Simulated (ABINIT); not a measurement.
# Li3OBr (Pm-3m): G0W0 in ABINIT against the bands in the screening

How does the gap of Li3OBr (Pm-3m) converge in the bands in the screening?

Method: LDA and many-body steps on it, plane waves, in ABINIT 10.8.3.

### 1. The structure

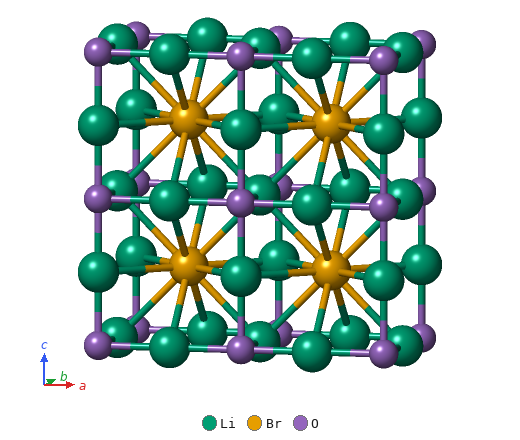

The cell as given, slightly off an axis (lithium teal, bromine orange, oxygen purple). 2×1×2 cells are drawn. Some periodic images of atoms are drawn too.

The cell and positions are those that the Materials Project relaxed with its own functionals (PBE, PBE+U or r2SCAN), kept fixed.

### 2. Screening, 2×2×2 mesh, 19 bands, screening to 106.1 eV

This step: ABINIT 10.8.3; RPA screening on LDA, plane waves, norm-conserving pseudopotentials.

The RPA dielectric matrix is built and inverted for each q.

Contents of run.abi:

```
acell 3*1.0 Angstrom
rprim 
  3.948643000000 0.000000000000 0.000000000000
  0.000000000000 3.948643000000 0.000000000000
  0.000000000000 0.000000000000 3.948643000000
ntypat 3
znucl 3 35 8
natom 5
typat 1 1 1 2 3
xred 
  0.500000000000 0.000000000000 0.000000000000
  0.000000000000 0.000000000000 0.500000000000
  0.000000000000 0.500000000000 0.000000000000
  0.500000000000 0.500000000000 0.500000000000
  0.000000000000 0.000000000000 0.000000000000
pp_dirpath "pseudos"
pseudos "Li.upf, Br.upf, O.upf"
ecut 36
ngkpt 2 2 2
nshiftk 1
shiftk 0 0 0
kptopt 1
chksymbreak 0
istwfk *1
occopt 1
irdwfk 1
optdriver 3
nband 19
ecuteps 3.9
inclvkb 2
awtr 1
symchi 1
indata_prefix "in"
outdata_prefix "out"
tmpdata_prefix "tmp"
```

The run is started by

```
$ OMP_NUM_THREADS=1 mpirun -n 4 abinit run.abi > log
```

Log:

```text
.Version 10.8.3 of ABINIT. v10.8.2 released Aug 2026.

 Symmetries : space group Pm -3 m (#221); Bravais cP (primitive cubic)
[... echo of the input left out ...]
== DATASET  1 ==================================================================
-   mpi_nproc: 4, omp_nthreads: 1 (-1 if OMP is not activated)

--- !DatasetInfo
iteration_state: {dtset: 1, }
dimensions: {natom: 5, nkpt: 4, mband: 19, nsppol: 1, nspinor: 1, nspden: 1, mpw: 4337, }
cutoff_energies: {ecut:  36.0, pawecutdg:  -1.0, }
electrons: {nelect:   2.20000000E+01, charge:   0.00000000E+00, occopt:   1.00000000E+00, tsmear:   1.00000000E-02, }

 SCREENING: Calculation of the susceptibility and dielectric matrices

 Based on a program developped by R.W. Godby, V. Olevano, G. Onida, and L. Reining.
 Incorporated in ABINIT by V. Olevano, G.-M. Rignanese, and M. Torrent.
.Using double precision arithmetic ; gwpc =  8

[... cell and pseudopotentials left out ...]
--------------------------------------------------------------------------------

 ==== K-mesh for the wavefunctions ====
 Number of points in the irreducible wedge :     4
[... list of points left out ...]
 Together with 48 symmetry operations and time-reversal symmetry
 yields     8 points in the full Brillouin Zone.

 ==== Q-mesh for the screening function ====
 Number of points in the irreducible wedge :     4
[... list of points left out ...]
 Together with 48 symmetry operations and time-reversal symmetry
 yields     8 points in the full Brillouin Zone.

 setmesh: FFT mesh size selected  =    27x   27x   27
          total number of points  =        19683

 vcoul_init : cutoff-mode = AUXILIARY_FUNCTION
 q-points for optical limit:   1
     1)      0.000010    0.000020    0.000030

- screening: taking advantage of time-reversal symmetry
- Maximum band index for partially occupied states nbvw = 11
- Remaining bands to be divided among processors   nbcw = 8
- Number of bands treated by each node ~2

 Number of electrons calculated from density =   22.0000; Expected =   22.0000
 average of density, n =  0.052952
 r_s =    1.6520
 omega_plasma =   22.1971 [eV]

 calculating chi0 at frequencies [eV] :
  1    0.000000E+00    0.000000E+00
  2    0.000000E+00    2.219713E+01

--------------------------------------------------------------------------------
  q-point number  1        q = ( 0.000000, 0.000000, 0.000000) [r.l.u.]
--------------------------------------------------------------------------------
[... chi0 elements left out ...]
 For q-point:  0.000010 0.000020 0.000030
  dielectric constant =   4.3018
  dielectric constant without local fields =   4.6930

  Average fulfillment of the sum rule on Im[epsilon] for q-point    1 :     12.15  [%]
[... wings left out ...]
  q-point number  2        q = ( 0.500000, 0.000000, 0.000000) [r.l.u.]
--------------------------------------------------------------------------------
[... chi0 elements left out ...]
  Average fulfillment of the sum rule on Im[epsilon] for q-point    2 :     22.22  [%]

 [... 2 further q-points ...]
```

Run time: 4.3 s. Hardware: 4 MPI ranks of Arm Neoverse N1, shared host; peak memory 0.23 GiB; 17 s of CPU time.

Numbers from this step:

| Item | Value |
| --- | --- |
| ε∞ with local fields, on this mesh, along the program's q direction | 4.302 |
| the same without local fields | 4.693 |
| plasma frequency | 22.20 eV |
| plane waves in the screening matrix | 171 |

Local fields lower ε∞ by 8 %. On a Γ-centred mesh this coarse the value itself is usually too large, while a short band sum pulls it down.

### 3. 19 bands

The self-energy is evaluated for the states that the input lists, and the levels follow from it, in one-shot runs by the linearised quasiparticle equation.

This step: G0W0 on LDA, plane waves, norm-conserving pseudopotentials.

Edit run.abi of step 2 so:

```diff
@@ -26,8 +26,17 @@
 irdwfk 1
-optdriver 3
-nband 19
+optdriver 4
+nband 36
+gwcalctyp 0
+ecutsigx 36
+symsigma 1
+nkptgw 2
+kptgw 
+  0.5000000000 0.5000000000 0.0000000000
+  0.0000000000 0.0000000000 0.0000000000
+bdgw 
+  10 13
+  9 14
 ecuteps 3.9
-inclvkb 2
-awtr 1
-symchi 1
+irdscr 1
+ppmodel 1
 indata_prefix "in"
```

Log:

```text
.Version 10.8.3 of ABINIT. v10.8.2 released Aug 2026.

 Symmetries : space group Pm -3 m (#221); Bravais cP (primitive cubic)
[... echo of the input left out ...]
== DATASET  1 ==================================================================
-   mpi_nproc: 4, omp_nthreads: 1 (-1 if OMP is not activated)

--- !DatasetInfo
iteration_state: {dtset: 1, }
dimensions: {natom: 5, nkpt: 4, mband: 36, nsppol: 1, nspinor: 1, nspden: 1, mpw: 4337, }
cutoff_energies: {ecut:  36.0, pawecutdg:  -1.0, }
electrons: {nelect:   2.20000000E+01, charge:   0.00000000E+00, occopt:   1.00000000E+00, tsmear:   1.00000000E-02, }

 SIGMA: Calculation of the GW corrections

 Based on a program developped by R.W. Godby, V. Olevano, G. Onida, and L. Reining.
 Incorporated in ABINIT by V. Olevano, G.-M. Rignanese, and M. Torrent.
.Using double precision arithmetic ; gwpc =  8

[... cell and pseudopotentials left out ...]
--------------------------------------------------------------------------------

 ==== K-mesh for the wavefunctions ====
 Number of points in the irreducible wedge :     4
[... list of points left out ...]
 Together with 48 symmetry operations and time-reversal symmetry
 yields     8 points in the full Brillouin Zone.

 ==== Q-mesh for screening function ====
 Number of points in the irreducible wedge :     4
[... list of points left out ...]
 Together with 48 symmetry operations and time-reversal symmetry
 yields     8 points in the full Brillouin Zone.

 vcoul_init : cutoff-mode = AUXILIARY_FUNCTION
 q-points for optical limit:   1
     1)      0.000010    0.000020    0.000030
 setmesh: FFT mesh size selected  =    45x   45x   45
          total number of points  =        91125

 Number of electrons calculated from density =   22.0000; Expected =   22.0000
 average of density, n =  0.052952
 r_s =    1.6520
 omega_plasma =   22.1971 [eV]

 === KS Band Gaps ===
  >>>> For spin  1
   Minimum direct gap =   4.2527 [eV], located at k-point      :   0.5000  0.5000  0.0000
   Fundamental gap    =   4.2527 [eV], Top of valence bands at :   0.5000  0.5000  0.0000
                                       Bottom of conduction at :   0.5000  0.5000  0.0000
 SIGMA fundamental parameters:
 PLASMON POLE MODEL  1
 number of plane-waves for SigmaX                 4337
 number of plane-waves for SigmaC and W            171
 number of plane-waves for wavefunctions          4337
 number of bands                                    36
 number of independent spin polarizations            1
 number of spinorial components                      1
 number of k-points in IBZ                           4
 number of q-points in IBZ                           4
 number of symmetry operations                      48
 number of k-points in BZ                            8
 number of q-points in BZ                            8
 number of frequencies for dSigma/dE                 9
 frequency step for dSigma/dE [eV]                0.25
 number of omega for Sigma on real axis              0
 max omega for Sigma on real axis  [eV]           0.00
 zcut for avoiding poles [eV]                     0.10

 EPSILON^-1 parameters (SCR file):
 dimension of the eps^-1 matrix on file            171
 dimension of the eps^-1 matrix used               171
 number of plane-waves for wavefunctions          4337
 number of bands                                    19
 number of q-points in IBZ                           4
 number of frequencies                               2
 number of real frequencies                          1
 number of imag frequencies                          1

 matrix elements of self-energy operator (all in [eV])

 Perturbative Calculation

--- !SelfEnergy_ee
iteration_state: {dtset: 1, }
kpoint     : [   0.500,    0.500,    0.000, ]
spin       : 1
KS_gap     :    4.253
QP_gap     :    6.475
Delta_QP_KS:    2.222
data: !SigmaeeData |
     Band     E0 <VxcDFT>   SigX SigC(E0)      Z dSigC/dE  Sig(E)    E-E0       E
       10   1.879 -17.936 -22.847   4.374   0.754  -0.326 -18.341  -0.404   1.475
       11   1.879 -17.936 -22.847   4.374   0.754  -0.326 -18.341  -0.404   1.475
       12   6.132  -8.594  -3.577  -2.839   0.835  -0.198  -6.776   1.818   7.950
       13   7.831 -10.111  -5.108  -2.763   0.830  -0.204  -8.250   1.860   9.691

--- !SelfEnergy_ee
iteration_state: {dtset: 1, }
kpoint     : [   0.000,    0.000,    0.000, ]
spin       : 1
KS_gap     :    4.876
QP_gap     :    7.111
Delta_QP_KS:    2.235
data: !SigmaeeData |
     Band     E0 <VxcDFT>   SigX SigC(E0)      Z dSigC/dE  Sig(E)    E-E0       E
        9   1.464 -16.850 -21.555   4.152   0.762  -0.313 -17.271  -0.421   1.043
       10   1.464 -16.850 -21.555   4.152   0.762  -0.313 -17.271  -0.421   1.043
       11   1.464 -16.850 -21.555   4.152   0.762  -0.313 -17.271  -0.421   1.043
       12   6.340 -10.237  -5.215  -2.830   0.827  -0.209  -8.424   1.814   8.154
       13   8.012  -8.680  -3.736  -2.901   0.831  -0.204  -6.983   1.697   9.709
       14   8.012  -8.680  -3.736  -2.901   0.831  -0.204  -6.983   1.697   9.709

== END DATASET(S) ==============================================================
================================================================================

 -outvars: echo values of variables after computation  --------
           etotal      0.0000000000E+00
            nband          36
             nkpt           4
          spgroup         221
 [... the other variables as echoed above ...]

 Calculation completed.
```

Elapsed: 5.7 s, on 4 MPI ranks; peak memory 0.23 GiB.

Numbers from this step:

```
G0W0 gap on the points computed              : 6.475 eV
starting gap on the mesh                     : 4.253 eV
k of the valence top                         : 0.5, 0.5, 0
k of the conduction bottom                   : 0.5, 0.5, 0
Z at the valence top                         : 0.754
Z at the conduction bottom                   : 0.835
least direct G0W0 gap on the computed points : 6.475 eV
```

The gap on the mesh goes from 4.25 eV to 6.47 eV, a correction of +2.22 eV.

### 4. Screening, 2×2×2 mesh, 36 bands, screening to 106.1 eV

This step: RPA screening on LDA, plane waves, norm-conserving pseudopotentials.

Edit run.abi of step 3 so:

```diff
@@ -26,17 +26,8 @@
 irdwfk 1
-optdriver 4
+optdriver 3
 nband 36
-gwcalctyp 0
-ecutsigx 36
-symsigma 1
-nkptgw 2
-kptgw 
-  0.5000000000 0.5000000000 0.0000000000
-  0.0000000000 0.0000000000 0.0000000000
-bdgw 
-  10 13
-  9 14
 ecuteps 3.9
-irdscr 1
-ppmodel 1
+inclvkb 2
+awtr 1
+symchi 1
 indata_prefix "in"
```

Log:

```text
.Version 10.8.3 of ABINIT. v10.8.2 released Aug 2026.

 Symmetries : space group Pm -3 m (#221); Bravais cP (primitive cubic)
[... echo of the input left out ...]
== DATASET  1 ==================================================================
-   mpi_nproc: 4, omp_nthreads: 1 (-1 if OMP is not activated)

--- !DatasetInfo
iteration_state: {dtset: 1, }
dimensions: {natom: 5, nkpt: 4, mband: 36, nsppol: 1, nspinor: 1, nspden: 1, mpw: 4337, }
cutoff_energies: {ecut:  36.0, pawecutdg:  -1.0, }
electrons: {nelect:   2.20000000E+01, charge:   0.00000000E+00, occopt:   1.00000000E+00, tsmear:   1.00000000E-02, }

 SCREENING: Calculation of the susceptibility and dielectric matrices

 Based on a program developped by R.W. Godby, V. Olevano, G. Onida, and L. Reining.
 Incorporated in ABINIT by V. Olevano, G.-M. Rignanese, and M. Torrent.
.Using double precision arithmetic ; gwpc =  8

[... cell and pseudopotentials left out ...]
--------------------------------------------------------------------------------

 ==== K-mesh for the wavefunctions ====
 Number of points in the irreducible wedge :     4
[... list of points left out ...]
 Together with 48 symmetry operations and time-reversal symmetry
 yields     8 points in the full Brillouin Zone.

 ==== Q-mesh for the screening function ====
 Number of points in the irreducible wedge :     4
[... list of points left out ...]
 Together with 48 symmetry operations and time-reversal symmetry
 yields     8 points in the full Brillouin Zone.

 setmesh: FFT mesh size selected  =    27x   27x   27
          total number of points  =        19683

 vcoul_init : cutoff-mode = AUXILIARY_FUNCTION
 q-points for optical limit:   1
     1)      0.000010    0.000020    0.000030

- screening: taking advantage of time-reversal symmetry
- Maximum band index for partially occupied states nbvw = 11
- Remaining bands to be divided among processors   nbcw = 25
- Number of bands treated by each node ~6

 Number of electrons calculated from density =   22.0000; Expected =   22.0000
 average of density, n =  0.052952
 r_s =    1.6520
 omega_plasma =   22.1971 [eV]

 calculating chi0 at frequencies [eV] :
  1    0.000000E+00    0.000000E+00
  2    0.000000E+00    2.219713E+01

--------------------------------------------------------------------------------
  q-point number  1        q = ( 0.000000, 0.000000, 0.000000) [r.l.u.]
--------------------------------------------------------------------------------
[... chi0 elements left out ...]
 For q-point:  0.000010 0.000020 0.000030
  dielectric constant =   4.4699
  dielectric constant without local fields =   5.0096

  Average fulfillment of the sum rule on Im[epsilon] for q-point    1 :     35.42  [%]
[... wings left out ...]
  q-point number  2        q = ( 0.500000, 0.000000, 0.000000) [r.l.u.]
--------------------------------------------------------------------------------
[... chi0 elements left out ...]
  Average fulfillment of the sum rule on Im[epsilon] for q-point    2 :     48.63  [%]

 [... 2 further q-points ...]
```

Elapsed: 6 s, on 4 MPI ranks; peak memory 0.24 GiB.

Numbers from this step:

```yaml
eps_infinity_with_local_fields_on_this_mesh_along_the_program_s_q_direction: 4.470
the_same_without_local_fields: 5.010
plasma_frequency: 22.20 eV
plane_waves_in_the_screening_matrix: 171
```

[end of part 1 of 2]

[Paths, hosts, dates, memory and timing lines, banners, echoed tables and standing remarks are left out of the program output.]

[Logs are printed without paths, hosts, clocks, repeated set-up lines and the standing remarks that a program may print on its own settings, such as how far it seeks lower states.]

[Runs of the session that timed out or met a known fault of the program may be left out.]

[Hosts, paths, dates, database ids (printed as entryN), source tags and the programs' standing remarks are cut or masked in the printed files.]

[G0W0 gaps are taken among the corrected bands and points alone; a level outside them can change the order at an edge.]

[Where the unnamed code stands beside ABINIT at settings called matched, ABINIT's density can come from a denser mesh and the files from another edition; pairs whose starting gaps differed by over 0.03 eV were left out, so agreement reads better than it is.]
